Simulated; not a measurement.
## Run report: BSiH₄O, single-point calculation

- system: BSiH₄O, multiplicity 2
- method: UKS PBE-D4/def2-TZVPP

The geometry comes from this level: PBE0-D4/def2-TZVP.

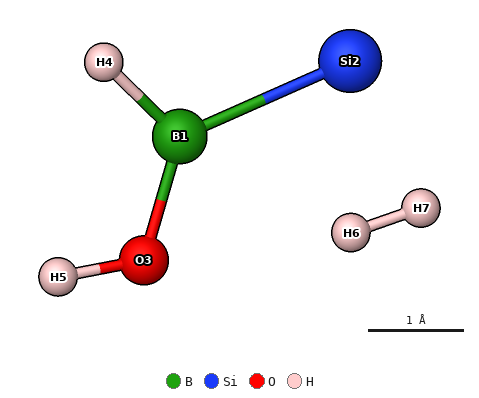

**Figure 1.** The input geometry (ball-and-stick view, seen at a tilt; atoms are numbered from 1 in the order of the input).

## Input file
```yaml
crystal:
  periodic: [false, false, false]
  atoms:
    - {symbol: B, position_ang: [-0.576538, -0.154052, -0.366840]}
    - {symbol: Si, position_ang: [0.227637, -1.736518, 0.586868]}
    - {symbol: O, position_ang: [-0.093659, 1.124409, -0.372714]}
    - {symbol: H, position_ang: [-1.587454, -0.393869, -0.985971]}
    - {symbol: H, position_ang: [-0.628630, 1.733263, -0.889873]}
    - {symbol: H, position_ang: [1.271890, -0.239979, 0.889704]}
    - {symbol: H, position_ang: [1.640679, -0.831663, 1.299420]}
basis:
  gaussian: {orbitals: def2-TZVPP}
magnetization: {spin_polarized: true, initial_magnetization: 1}
hamiltonian: {xc: pbe, dispersion: d4}
```

Command:
```bash
dft run in.yaml --threads 2 --pin off --events-out ev --progress --plain --max-ram 4352MiB
```

## Log
```
Functional definition: PBE
  name "PBE"
  cite "Perdew, Burke & Ernzerhof, Phys. Rev. Lett. 77, 3865 (1996) doi:10.1103/PhysRevLett.77.3865"
  parent pbe
  parameter kappa = 0.804
  parameter beta = 0.06672455060314922
  exchange = pbe_x(kappa = kappa, mu = beta*pi^2/3)
  correlation = pbe_c(beta = beta)
844 factors; their error is unknown
mean field evaluation 1: about -10648.9754 eV, gradient 4.5e1 eV
mean field evaluation 2: about -10496.6692 eV, gradient 1.4e2 eV
mean field evaluation 4: about -10657.0095 eV, gradient 1.3e1 eV
mean field evaluation 8: about -10657.8772 eV, gradient 9.9e-2 eV
mean field evaluation 16: about -10657.8557 eV, gradient 2.4e-4 eV
mean field -10657.85574048 eV, -391.6689743085 hartree, gradient 5.4e-5 eV, S^2 0.754939; 0 other end points of the search recorded, 0 dependent functions left out
reference -10657.85577882 eV, -391.6689757174 hartree; 16, 15 occupied and 144, 145 virtual orbitals, 844 factors
Total energy: -10657.96715991 eV, -391.6730688969 hartree
```

## Results in brief

```csv
quantity,value
outcome,converged
total energy,−10657.9672 eV
mean-field energy,−10657.8558 eV
dispersion energy,−0.1114 eV
⟨S²⟩,0.755
SCF solution under orbital rotations,stable
hardware,"2 threads of Arm Neoverse V1, 23 GiB of memory available, shared host"
wall time,2.9 s (CPU time 5.4 s)
peak memory,0.27 GiB
```
